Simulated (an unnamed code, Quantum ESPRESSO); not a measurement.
# Lattice dynamics of AgI (F-43m) in two programs, part 3 of 4

Aim: the phonon dispersion of AgI (F-43m), checked by a second program.

Quantum ESPRESSO 7.5; DFT PBE, scalar-relativistic, plane waves, PseudoDojo norm-conserving pseudopotentials.

So far, highest frequency (cm⁻¹): step 7 (dispersion) 111. The relaxed cell has a = 6.609 Å (conventional setting).

The database entry behind the starting cell differs from later determinations by our own check (about 0.3 % short), so it need not match the best structure at ambient conditions.

### 8. Density of states

Sums over the zone need many more wavevectors than were solved, so the interpolation is sampled on a dense mesh.

Contents of matdyn.in:

```
 &input
    asr='crystal',
    flfrc='x.fc',
    dos=.true.,
    fldos='x.dos',
    nk1=12,
    nk2=12,
    nk3=12,
    deltaE=1.0,
 /
```

Run with:

```console
> matdyn.x -in matdyn.in > matdyn.out
```

Numbers of over 12 decimals in the logs are rounded to 6 here.

Output:

```text
[banner, memory and clock lines left out]
Program MATDYN v.7.5

 mass for atomic type   1 not given; uses mass from file x.fc
 mass for atomic type   2 not given; uses mass from file x.fc
 Norm of the difference between old and new effective charges:    1.095e-17

 Norm of the difference between old and new force-constants:   2.08205e-05
```

Numbers from this step:

```
share of modes beyond 3i cm⁻¹ on the dense interpolated mesh : 0
zero-point energy per atom                                   : 13.23 meV
heat capacity at 300 K                                       : 24.65 J/(mol atoms K)
vibrational entropy at 300 K                                 : 56.11 J/(mol atoms K)
```

The phonon density of states has structure finer than the step of the table below, so its rows give means over 5 cm⁻¹, whole bins alone (the curve runs from 0 to 112 cm⁻¹). Peaks (cm⁻¹: height): total 26.0: 0.130, 70.0: 0.105, 98.0: 0.344, 110.0: 0.336; Ag 26.0: 0.0807, 41.0: 0.0458, 70.0: 0.0853, 98.0: 0.12, 108.0: 0.0747, 110.0: 0.0965; I 24.0: 0.0496, 98.0: 0.224, 110.0: 0.239.

Tetrahedra. Phonon density of states against wavenumber; means over each step; values in 1/cm⁻¹/cell:

```
wavenumber (cm⁻¹)    total       Ag        I
                5  0.00157   7.4e-4   8.3e-4
               10  0.00757  0.00370  0.00387
               15   0.0237   0.0123   0.0114
               20   0.0787   0.0442   0.0344
               25    0.118   0.0716   0.0461
               30   0.0645   0.0402   0.0243
               35   0.0490   0.0305   0.0185
               40   0.0583   0.0371   0.0212
               45   0.0156  0.00963  0.00594
               50  0.00785  0.00452  0.00333
               55   0.0119  0.00729  0.00465
               60   0.0192   0.0126  0.00659
               65   0.0355   0.0257  0.00981
               70   0.0705   0.0570   0.0134
               75   0.0306   0.0272  0.00342
               80  0.00887  0.00822   6.5e-4
               85   9.7e-5   9.5e-5   2.5e-6
               90  0.00750  0.00387  0.00363
               95    0.126   0.0425   0.0830
              100    0.206   0.0748    0.132
              105    0.119   0.0414   0.0779
```

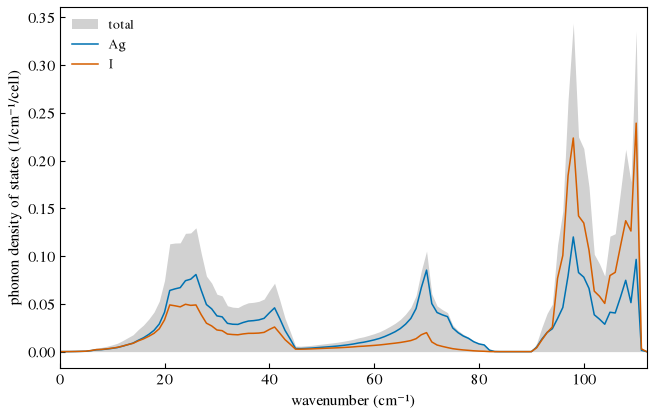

Phonon density of states, plotted against wavenumber.

Harmonic thermodynamic functions per atom, summed over the density of states scaled to three modes an atom; melting is ignored. Thermodynamic functions:

```
T (K)  F_vib (meV/atom)  S (J/mol-atom/K)  C_V (J/mol-atom/K)
    0             13.23                 0                   0
   50              9.71             15.77               17.34
  100             -2.37             29.83                22.5
  200            -42.63             46.18               24.29
  300            -95.97             56.11               24.65
  400              -158             63.22               24.78
  500            -226.5             68.76               24.84
  600            -300.2             73.29               24.87
  700            -378.1             77.12               24.89
  800            -459.9             80.45                24.9
  900            -544.8             83.38               24.91
 1000            -632.6             86.01               24.92
```

At 300 K the heat capacity has reached 99 % of the Dulong-Petit value.

### 9. Zone-centre analysis

A rigid shift of the crystal must cost nothing, but grids and finite bases break this; the acoustic sum rule is imposed before the matrix is diagonalised again. With Born charges the intensities follow, and the static dielectric tensor.

Contents of dynmat.in:

```
 &input
    fildyn='x.dyn1',
    asr='simple',
    fileig='dynmat.eig',
    lperm=.true.,
 /
```

Run with:

```console
> dynmat.x -in dynmat.in > dynmat.out
```

Output:

```text
[banner, memory and clock lines left out]
Program DYNMAT v.7.5

     Reading Dynamical Matrix from file x.dyn1
     ...Force constants read
     ...epsilon and Z* read
     A direction for q was not specified:TO-LO splitting will be absent

     Polarizability (A^3 units)
     multiply by 0.397092 for Clausius-Mossotti correction
        26.159112   -0.000000   -0.000000
        -0.000000   26.159112    0.000000
        -0.000000    0.000000   26.159112

     IR activities are in (D/A)^2/amu units

# mode   [cm-1]    [THz]      IR
    1     -0.00   -0.0000    0.0000
    2     -0.00   -0.0000    0.0000
    3      0.00    0.0000    0.0000
    4     90.53    2.7140    0.6896
    5     90.53    2.7140    0.6896
    6     90.53    2.7140    0.6896

Electronic dielectric permittivity tensor (relative, adimensional)
         5.554927   -0.000000   -0.000000
        -0.000000    5.554927    0.000000
        -0.000000    0.000000    5.554927

 ... with zone-center polar mode contributions
         8.041449    0.000000    0.000000
         0.000000    8.041449   -0.000000
         0.000000   -0.000000    8.041449
```

Numbers from this step:

- highest optical zone-centre mode (no LO-TO term): 90.53 cm⁻¹
- lowest optical zone-centre mode: 90.53 cm⁻¹
- mean static dielectric constant: 8.041

Unit eigenvectors of the mass-weighted matrix after the sum rule; no LO-TO term. The modes at Γ (shares of kinetic energy by element, %):

```
mode  frequency (cm⁻¹)  symmetry  Ag %  I %
   1               0.0  acoustic    46   54
   2               0.0  acoustic    46   54
   3               0.0  acoustic    46   54
   4              90.5        T2    54   46
   5              90.5        T2    54   46
   6              90.5        T2    54   46
```

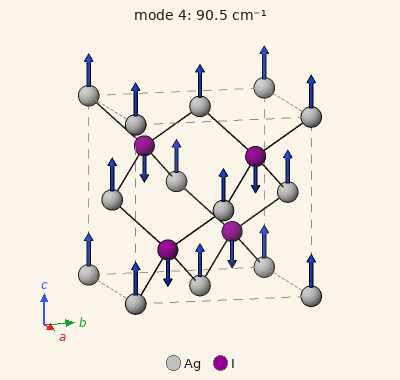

Displacement patterns of mode 4 at Γ; arrows are exaggerated. Bonds to atoms that aren't drawn are left out. Some periodic images of atoms are drawn too.

Degenerate modes summed, no LO-TO term. Lines of the infrared spectrum (strongest = 100):

```
position (cm⁻¹)  lines merged  label  IR intensity, relative
             91             3     T2                     100
```

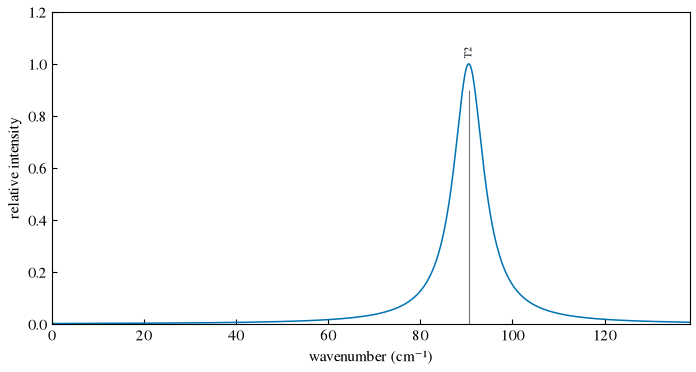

The infrared spectrum, broadened with Lorentzians of width 8 cm⁻¹; bars mark the lines.

Static dielectric tensor (ions relaxed, fixed cell):

```
8.04 0.00 0.00
0.00 8.04 0.00
0.00 0.00 8.04
```

The rule moves no optical mode by more than 0.1 cm⁻¹.

### 10. Sum rules set otherwise: a sum rule for molecules or wires on a crystal

This rule also removes rotations, which suits wires and not a crystal; it is tried to see the harm.

Contents of dynmat.in:

```
 &input
    fildyn='x.dyn1',
    asr='one-dim',
    fileig='dynmat.eig',
    lperm=.true.,
 /
```

Run with:

```console
> dynmat.x -in dynmat.in > dynmat.out
```

Output:

```text
[banner, memory and clock lines left out]
Program DYNMAT v.7.5

     Reading Dynamical Matrix from file x.dyn1
     ...Force constants read
     ...epsilon and Z* read
asr rotation axis in 1D system=    3
     Acoustic Sum Rule: || Z*(ASR) - Z*(orig)|| =    1.867489E+00
     Acoustic Sum Rule: ||dyn(ASR) - dyn(orig)||=    7.231017E-02
     A direction for q was not specified:TO-LO splitting will be absent

     Polarizability (A^3 units)
     multiply by 0.397092 for Clausius-Mossotti correction
        26.159112   -0.000000   -0.000000
        -0.000000   26.159112    0.000000
        -0.000000    0.000000   26.159112

     IR activities are in (D/A)^2/amu units

# mode   [cm-1]    [THz]      IR
    1     -0.00   -0.0000    0.0000
    2     -0.00   -0.0000    0.0000
    3     -0.00   -0.0000    0.0000
    4      0.00    0.0000    0.0000
    5     90.51    2.7135    0.6896
    6     90.51    2.7135    0.6896

Electronic dielectric permittivity tensor (relative, adimensional)
         5.554927   -0.000000   -0.000000
        -0.000000    5.554927    0.000000
        -0.000000    0.000000    5.554927

 ... with zone-center polar mode contributions
         6.798663   -1.243736    0.000000
        -1.243736    6.798663    0.000000
         0.000000    0.000000    8.042399
```

The run ended normally, but on settings that are not sound.

The fault: a sum rule for molecules or wires on a crystal; 1 optical mode is projected out to zero frequency, as if it were a rotation, and the static dielectric tensor is spoilt.

For a crystal the rule has to be 'simple' or 'crystal'.

Zone-centre frequencies as printed; negative means imaginary. Modes:

```
mode  frequency (cm⁻¹)
   1                 0
   2                 0
   3                 0
   4                 0
   5             90.51
   6             90.51
```

### 11. Sum rules set otherwise (asr crystal)

The rule can be imposed in more than one way; the choices should agree where the raw error is small.

Contents of dynmat.in:

```
 &input
    fildyn='x.dyn1',
    asr='crystal',
    fileig='dynmat.eig',
    lperm=.true.,
 /
```

Run with:

```console
> dynmat.x -in dynmat.in > dynmat.out
```

Output:

```text
[banner, memory and clock lines left out]
Program DYNMAT v.7.5

     Reading Dynamical Matrix from file x.dyn1
     ...Force constants read
     ...epsilon and Z* read
     Acoustic Sum Rule: || Z*(ASR) - Z*(orig)|| =    4.485087E-02
     Acoustic Sum Rule: ||dyn(ASR) - dyn(orig)||=    5.888914E-05
     A direction for q was not specified:TO-LO splitting will be absent

     Polarizability (A^3 units)
     multiply by 0.397092 for Clausius-Mossotti correction
        26.159112   -0.000000   -0.000000
        -0.000000   26.159112    0.000000
        -0.000000    0.000000   26.159112

     IR activities are in (D/A)^2/amu units

# mode   [cm-1]    [THz]      IR
    1     -0.00   -0.0000    0.0000
    2     -0.00   -0.0000    0.0000
    3     -0.00   -0.0000    0.0000
    4     90.51    2.7135    0.6896
    5     90.51    2.7135    0.6896
    6     90.51    2.7135    0.6896

Electronic dielectric permittivity tensor (relative, adimensional)
         5.554927   -0.000000   -0.000000
        -0.000000    5.554927    0.000000
        -0.000000    0.000000    5.554927

 ... with zone-center polar mode contributions
         8.042399    0.000000    0.000000
         0.000000    8.042399    0.000000
         0.000000    0.000000    8.042399
```

Numbers from this step:

```
highest optical zone-centre mode (no LO-TO term) : 90.51 cm⁻¹
lowest optical zone-centre mode                  : 90.51 cm⁻¹
mean static dielectric constant                  : 8.042
```

Zone-centre frequencies as printed; negative means imaginary. Modes:

```
mode  frequency (cm⁻¹)
   1                 0
   2                 0
   3                 0
   4             90.51
   5             90.51
   6             90.51
```

Against the first rule no mode moves by more than 0.1 cm⁻¹.

### 12. The LO-TO splitting (1 0 0)

A longitudinal polar mode sets up a macroscopic field that stiffens it; the term hangs on the direction from which q goes to zero.

Contents of dynmat.in:

```
 &input
    fildyn='x.dyn1',
    asr='simple',
    fileig='dynmat.eig',
    q(1)=1.0,
    q(2)=0.0,
    q(3)=0.0,
 /
```

Run with:

```console
> dynmat.x -in dynmat.in > dynmat.out
```

Output:

```text
[banner, memory and clock lines left out]
Program DYNMAT v.7.5

     Reading Dynamical Matrix from file x.dyn1
     ...Force constants read
     ...epsilon and Z* read

     Polarizability (A^3 units)
     multiply by 0.397092 for Clausius-Mossotti correction
        26.159112   -0.000000   -0.000000
        -0.000000   26.159112    0.000000
        -0.000000    0.000000   26.159112

     IR activities are in (D/A)^2/amu units

# mode   [cm-1]    [THz]      IR
    1     -0.00   -0.0000    0.0000
    2     -0.00   -0.0000    0.0000
    3     -0.00   -0.0000    0.0000
    4     90.53    2.7140    0.6896
    5     90.53    2.7140    0.6896
    6    108.92    3.2655    0.6896
```

This step gave:

```yaml
highest_mode_moved_by_the_lo_to_term: 108.9 cm⁻¹
```

Zone-centre frequencies as printed; negative means imaginary. Modes:

```
mode  frequency (cm⁻¹)
   1                 0
   2                 0
   3                 0
   4             90.53
   5             90.53
   6             108.9
```

The field moves one mode, from 90 to 109 cm⁻¹; the others stay.

### 13. The dispersion under another sum rule (asr all)

The sum rule corrects the force constants themselves, so it can shift branches at any wavevector, low ones most.

Contents of matdyn.in:

```
 &input
    asr='all',
    flfrc='x.fc',
    flfrq='x.freq',
    flvec='x.modes',
    q_in_band_form=.true.,
    q_in_cryst_coord=.true.,
 /
8
  0.0000000   0.0000000   0.0000000   8  ! GAMMA
 -0.0000000   0.5000000   0.5000000   8  ! X
 -0.0000000   0.6250000   0.3750000   1  ! U
 -0.3750000   0.3750000  -0.0000000   8  ! K
  0.0000000   0.0000000   0.0000000   8  ! GAMMA
 -0.0000000   0.5000000  -0.0000000   8  ! L
 -0.2500000   0.5000000   0.2500000   8  ! W
 -0.0000000   0.5000000   0.5000000   1  ! X
```

Run with:

```console
> matdyn.x -in matdyn.in > matdyn.out
```

Output:

```text
[banner, memory and clock lines left out]
Program MATDYN v.7.5

 mass for atomic type   1 not given; uses mass from file x.fc
 mass for atomic type   2 not given; uses mass from file x.fc

     WARNING: To use asr = 'all' for infrared-active solids, i.e., solids with nonzero
     Born effective charge, one must set read_lr = .true. in the matdyn.x input. Also,
     the flfrc file must have been constructed with write_lr = .true. in the q2r.x input.
     If the system is infrared inactive and you have nonzero Born effective charge due to
     numerical noise, you can ignore this warning.

 Norm of the difference between old and new effective charges:    1.095e-17

 Huang before:    1   1   1   2,   residual stress:   0.000000
 Huang before:    1   1   1   3,   residual stress:  -0.000000
 Huang before:    1   1   2   2,   residual stress:  -0.000000
 Huang before:    1   1   2   3,   residual stress:   0.000000
 Huang before:    1   1   3   3,   residual stress:  -0.000000
 Huang before:    1   2   1   3,   residual stress:   0.000000
 Huang before:    1   2   2   2,   residual stress:  -0.000000
 Huang before:    1   2   2   3,   residual stress:  -0.000000
 Huang before:    1   2   3   3,   residual stress:  -0.000000
 Huang before:    1   3   2   2,   residual stress:   0.000000
 Huang before:    1   3   2   3,   residual stress:   0.000000
 Huang before:    1   3   3   3,   residual stress:   0.000000
 Huang before:    2   2   2   3,   residual stress:   0.000000
 Huang before:    2   2   3   3,   residual stress:  -0.000000
 Huang before:    2   3   3   3,   residual stress:  -0.000000

 Norm of the difference between old and new force-constants:   2.08205e-05

   You are using asr="all", please consider citing C. Lin, S. Ponc\'e and N. Marzari, npj Comput Mater 8, 236 (2022).
```

At the labelled points the branches move by no more than 0.1 cm⁻¹. The log warns that this rule wants the long-range part of the force constants stored apart (write_lr, read_lr) in a polar crystal, which was not done.

[end of part 3 of 4]

[Host names and launcher messages were left out of these logs when they were recorded.]

[Logs are printed without paths, hosts, clocks, repeated set-up lines and the standing remarks that a program may print on its own settings, such as how far it seeks lower states.]

[Hosts, paths, dates, database ids (printed as entryN), source tags and the programs' standing remarks are cut or masked in the printed files.]
